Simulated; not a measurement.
# V_Ga-H1 (−2) in a 64-atom cell of GaP (F-43m), part 2 of 2

One charge state (−2) of a complex in GaP (F-43m), run in a cell of 64 host atoms with 1 Ga taken out and 1 H put in.

Plane-wave PAW DFT, PBE; relaxation and single points of a defect supercell at fixed charge in a uniform background.

So far. Step 2 (Relaxing the atoms, PBE): Neighbours of the added atoms: H64: P8 1.42, P46 2.82, P53 2.82 Å.

## Step 3: Single point

Level of this step: plane-wave PAW DFT, PBE; single point of a charged defect supercell on the structure relaxed with PBE.

The relaxed structure is kept and the sampling changed to a 2×2×2 shifted mesh. This run also reports how far each state near the gap is spread.

The sampling is now a 2×2×2 shifted mesh.

Input file qm2.point/input.yaml:

```yaml
crystal:
  checkpoint: "../qm2.relax_smeared.run"
  host: checkpoint
total_charge: -2
basis:
  ecutwfc: 420
  xc_grid: 2
hamiltonian:
  xc: pbe
kpoints:
  mp_grid: { grid: [2, 2, 2], shift: [0.5, 0.5, 0.5] }
scf:
  occupations: { method: fermi_dirac, width: 0.01 }
  max_iter: 80
output:
  forces: true
  eigenvalues: true
  charged_corrections:
    epsilon: 10.63
    static_epsilon: 12.86
    defect_position: [0.5, 0.5, 0.5]
  eigenstates: { localisation: true }
  populations: true
checkpoint:
  read: "../qm2.relax_smeared.run"
  write: "../qm2.point.run"
  compress: false
  write_wavefunctions: false
  write_every: 100000
```

The run is started by

```
$ dft run input.yaml --threads 4 --pin off --max-ram 7536MiB --backend cpu --events-out ev --progress --plain --runs-dir out
```

Numbers of over 12 decimals in the logs are rounded to 6 here.

The log of the run:

```text
[...]
crystal.checkpoint: the structure is that of <dir>, a `relax` run, at its step 5: its result, under pbe at a charge of -2 e; 64 atoms read, 0 with a starting moment; crystal.structure_sha256 for this input is
[...]
Crystal: 64 atoms, lattice volume = 1335.349 Å³
Basis set: ecut = 420 eV, 26001 PW (Γ), exchange–correlation on 150×150×150 points (8 copies of the dense FFT grid, shifted against one another)
Bands: 347, of which v1, the nominal top of the filled ones, is band 283 counted from 1 (282 counted from 0)
Symmetry: 1 space group operations
[...]
k-points: 4 of 8 (time reversal used)
[...]
iter 1 solved again at ethr=2.52e-5 eV; its pass at ethr=3.10e-3 eV (dr2=1.42e-1 eV) is discarded
[...]
SCF iter   8: F=-141482.118066 eV  HF=-141482.118066 eV  |F-HF|=9.60e-10  |Δ(HF+E_count)|=   3.17e-7  Δρ=1.47e-6  dr2=3.41e-8  ethr=1.77e-11  ⟨swp⟩=7.0  Hψ=6032  notcnv=0
SCF 1 converged in 8 iterations: F = -141482.118066 eV  dr2 = 3.41e-8
[...]
SCF converged after 8 iterations
Free energy (F): -141482.118066 eV
[...]
Internal energy: -141482.118066 eV  (E = F + TS)
E sigma→0 (E₀):  -141482.118066 eV
Fermi energy:    7.472963 eV
[...]
--- Forces (eV/Å), atoms counted from 1 ---
  atom   1  Ga    -0.00084344    -0.00092232     0.00175450
  atom   2  Ga     0.01163642    -0.00066582     0.00203412
  [... 5 atoms left out ...]
  atom   8  P     -0.02487689    -0.02425791     0.02431654
  [... 18 atoms left out ...]
  atom  27  Ga    -0.02085235     0.02236987     0.00326316
  atom  28  Ga    -0.02153480    -0.00237136    -0.02129546
  [... 2 atoms left out ...]
  atom  31  P      0.15204811    -0.10333456     0.10249470
  [... 14 atoms left out ...]
  atom  46  P     -0.10334076    -0.10285524    -0.14967865
  [... 6 atoms left out ...]
  atom  53  P     -0.09903960     0.15034797     0.10125597
  [... 3 atoms left out ...]
  atom  57  Ga    -0.00239313     0.01617775    -0.01435852
  atom  58  Ga     0.01506990     0.01556319     0.00121354
  atom  59  Ga     0.01241945    -0.00195033    -0.01446105
  [... 4 atoms left out ...]
  atom  64  H      0.11486240     0.11477387    -0.11655475
  max |Σ_I F_I| component: 2.42e-6 eV/Å
--- Charged-cell corrections in eV (Makov–Payne, q = -2.000 e, ε = 10.630 of the electrons, 12.860 with the ions) ---
[...]
E_corr1          = +0.698053  (monopole, q²α_M/2εL)
  F Makov-Payne    = n/a  (the rows are of the electrons' constant alone; dft place-levels tells what screens the charge)
[...]
--- Band table (eV) ---
[...]
[... further k-points left out ...]
--- Löwdin populations: 64 sites ---
  site symbol       q [e]
     0     Ga     12.9681
     1     Ga     12.9702
  [... 5 atoms left out ...]
     7      P      4.9142
  [... 18 atoms left out ...]
    26     Ga     12.9770
    27     Ga     12.9770
  [... 2 atoms left out ...]
    30      P      5.1498
  [... 14 atoms left out ...]
    45      P      5.1499
  [... 6 atoms left out ...]
    52      P      5.1498
  [... 3 atoms left out ...]
    56     Ga     12.9682
    57     Ga     12.9682
    58     Ga     12.9682
  [... 4 atoms left out ...]
    63      H      0.9356
  spilling = 0.002956 (of n_electrons = 566.000000)
```

It took 3.1 min on 4 threads of Arm Neoverse V1, shared host; peak memory 4.7 GiB.

In the SCF lines HF is the Harris–Foulkes energy and dr2 the Hartree energy of the density residual, in eV; the loop may stop once dr2 is under the threshold and the program's other checks hold. Hψ counts applications of the Hamiltonian.

Under PBE at a 2×2×2 shifted mesh the largest force component on this structure is 0.15 eV/Å, so it isn't at rest in these settings.

States next to the filling edge at the first k-point, on the run's own zero (eigenstates.tsv). The participation number counts the atoms that a state is spread over, of 64; bands count from 0.

| spin | band | energy (eV) | occupation | participation | largest share on | share |
| --- | --- | --- | --- | --- | --- | --- |
| both | 277 | 5.708 | 2.00 | 37.9 | P22 | 0.06 |
| both | 278 | 5.888 | 2.00 | 43.5 | P16 | 0.05 |
| both | 279 | 6.144 | 2.00 | 42.9 | P60 | 0.05 |
| both | 280 | 6.144 | 2.00 | 42.9 | P61 | 0.05 |
| both | 281 | 6.714 | 2.00 | 9.9 | P53 | 0.25 |
| both | 282 | 6.715 | 2.00 | 9.8 | P31 | 0.27 |
| both | 283 | 8.223 | 0.00 | 61.1 | Ga1 | 0.02 |
| both | 284 | 8.434 | 0.00 | 56.9 | P8 | 0.03 |
| both | 285 | 8.460 | 0.00 | 60.9 | Ga3 | 0.02 |
| both | 286 | 8.460 | 0.00 | 60.9 | Ga4 | 0.02 |
| both | 287 | 8.789 | 0.00 | 58.0 | Ga1 | 0.03 |

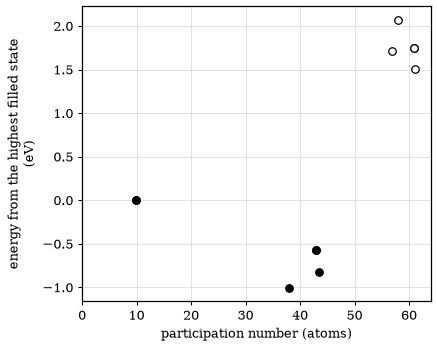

States next to the filling edge at the first k-point: energy against spread. Filled marks are occupied, open marks empty.

Under PBE at the first k-point of a 2×2×2 shifted mesh, the highest filled state is spread over 10 of 64 atoms, and the lowest empty one, 1.51 eV above it, is spread over 61 of 64 atoms.

Valence electrons by atom (Löwdin), nearest atoms first, with the excess over far atoms of the same element, which can also hold differences between inequivalent host sites (the log counts sites from 0):

```
atom  distance from the centre (Å)  electrons  excess
 H64                          1.15      0.936       -
 P31                          2.23      5.150   0.116
 P53                          2.23      5.150   0.115
 P46                          2.23      5.150   0.116
  P8                          2.57      4.914  -0.120
Ga57                          3.81     12.968  -0.001
Ga59                          3.81     12.968  -0.001
Ga58                          3.81     12.968  -0.001
```

From the caveats of place-levels on the PBE run of this state at a 2×2×2 shifted mesh, each cut to its opening words:

- charge −2: it parts from the run at its places by a charge that spreads by about 3 Å along one vector (1.9 Å or more is wide), by its potential at epsilon 10.63, taken [...]
- charge −2: its displacements don't fall off away from the defect: farther atoms stand 0.013 Å off the host's places

## Step 4: Outcome

| Property | Result |
| --- | --- |
| charge | −2 |
| total moment | none, the run has no spin polarisation |
| energy gained in the first finished relaxation of this state as set up | 1.33 eV, from the start as set up |
| largest displacement from the places given at the start | 0.21 Å |
| atoms nearest to the centre | H 1.15, P 2.23, P 2.23, P 2.23, P 2.57, Ga 3.81, Ga 3.81, Ga 3.81, Ga 3.82, Ga 3.83, Ga 3.83, Ga 3.83, Ga 3.83, Ga 3.83 Å |
| highest filled state at the first k-point | spread over 10 of 64 atoms |
| lowest empty state at the first k-point | 1.51 eV above it, spread over 61 of 64 atoms |

What this shows: At charge −2 the cell relaxes by 1.33 eV from its start (a figure that depends in part on that start) in its first finished relaxation; after the last one (PBE) atoms stand up to 0.21 Å from the places given at the start; at the first k-point the highest filled state is spread over 10 of 64 atoms and the lowest empty one lies 1.51 eV above it. place-levels (PBE) holds charge −2 at 0 μB, and puts (0/−2) at 0.37 eV above the valence top, with a gap of 1.58 eV. The energy fell by 1.335 eV from the randomly displaced start; against the sites as typed, H64 ends farthest off, by 0.21 Å, once the mean shift is taken out. Against a neutral run at the same places, place-levels reads the difference in charge as wide (2.99 Å where it is widest against the cell, wide from 1.91 Å); the carrier so read can be that of either run. Keep in mind: PBE makes the gap too small and tends to spread out bound carriers; force components of up to 0.15 eV/Å remain in a run at the final settings.

[Logs are printed without paths, hosts, clocks, repeated set-up lines and the standing remarks that a program may print on its own settings, such as how far it seeks lower states.]

[Hosts, paths, dates, database ids (printed as entryN), source tags and the programs' standing remarks are cut or masked in the printed files.]

[A defect's name tells the site on which it was built; relaxed atoms can leave that site.]

[For some hosts the program warned that the k-mesh of the response run may be too coarse for force constants and the static dielectric constant; such warnings are not shown here.]
